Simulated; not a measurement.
What is the Fermi surface of LuAl$_{2}$Pd$_{5}$ in space group I4/mmm?

Input file:

```yaml
crystal:
  lattice:
    - [-2.056787, 2.056787, 7.469633]
    - [2.056787, -2.056787, 7.469633]
    - [2.056787, 2.056787, -7.469633]
  atoms:
    - { symbol: Lu, position: [0.0, 0.0, 0.0] }
    - { symbol: Al, position: [0.253153, 0.253153, 0.0] }
    - { symbol: Al, position: [0.746847, 0.746847, 0.0] }
    - { symbol: Pd, position: [0.642588, 0.142588, 0.5] }
    - { symbol: Pd, position: [0.357412, 0.857412, 0.5] }
    - { symbol: Pd, position: [0.142588, 0.642588, 0.5] }
    - { symbol: Pd, position: [0.857412, 0.357412, 0.5] }
    - { symbol: Pd, position: [0.5, 0.5, 0.0] }
basis:
  ecutwfc: 420
kpoints:
  mp_grid: { grid: [14, 14, 14] }
hamiltonian:
  xc: pbesol
  pseudopotentials: { kind: paw }
scf:
  occupations: { method: gaussian, width: 0.05 }
output:
  forces: true
  eigenvalues: true
  eigenstates:
    nscf_kmesh: { grid: [24, 24, 24] }
    top_band: c6
    de_dk: true
    localisation: true
  stress: true
checkpoint:
  write: ck
  compress: false
  write_wavefunctions: false
  write_every: 100000
```

Launched as:

```sh
dft run input.yaml --threads 2 --pin off --max-ram 5120MiB --backend cpu --events-out ev --progress --plain --runs-dir out
```

Level of theory: DFT PBEsol, scalar-relativistic, plane waves, PAW; levels and slopes on a dense k mesh at the converged density. No spin polarisation. Mesh 24×24×24, interpolated with the band slopes. Unrelaxed database geometry (residual pressure −6 GPa). The cell comes from a database of computed structures, not from a measurement.

Three bands cross the Fermi level; this is a three-dimensional metal. The density of states at the Fermi level is 1.9 states/eV per primitive cell. The intraband plasma frequencies along the cartesian axes x, y and z of the cell as given are 4.0, 4.0 and 3.0 eV.

Band 60: one open hole tube parallel to Γ–M; mean Fermi speed 6.9 × 10⁵ m/s; weight Pd (73 %) and Al (21 %).
Band 61: one open hole tube parallel to Γ–M; weight Pd (75 %), Al (15 %) and Lu (11 %).
Band 62: one open electron tube parallel to Γ–M; mean Fermi speed 5.2 × 10⁵ m/s; weight Pd (78 %) and Al (19 %).
Weights are shares of the states' density in the atoms' Voronoi cells.

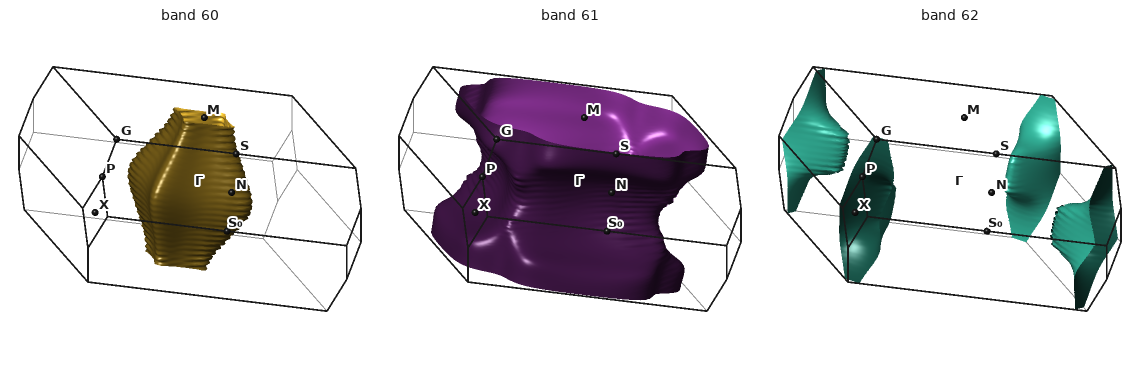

Each panel holds one band. The brighter face of a sheet looks towards empty states.

Spin-orbit coupling is left out; with Lu and Pd it can split, shift or remove sheets. Necks and pockets thinner than about two mesh steps aren't resolved, so separate pockets may in truth be joined.

Timing: the run behind this (8 atoms in its input) took 11 min of wall time on 2 threads of Arm Neoverse N1, with a peak memory of 3.5 GiB. The host was shared with other jobs. The program was a development build.
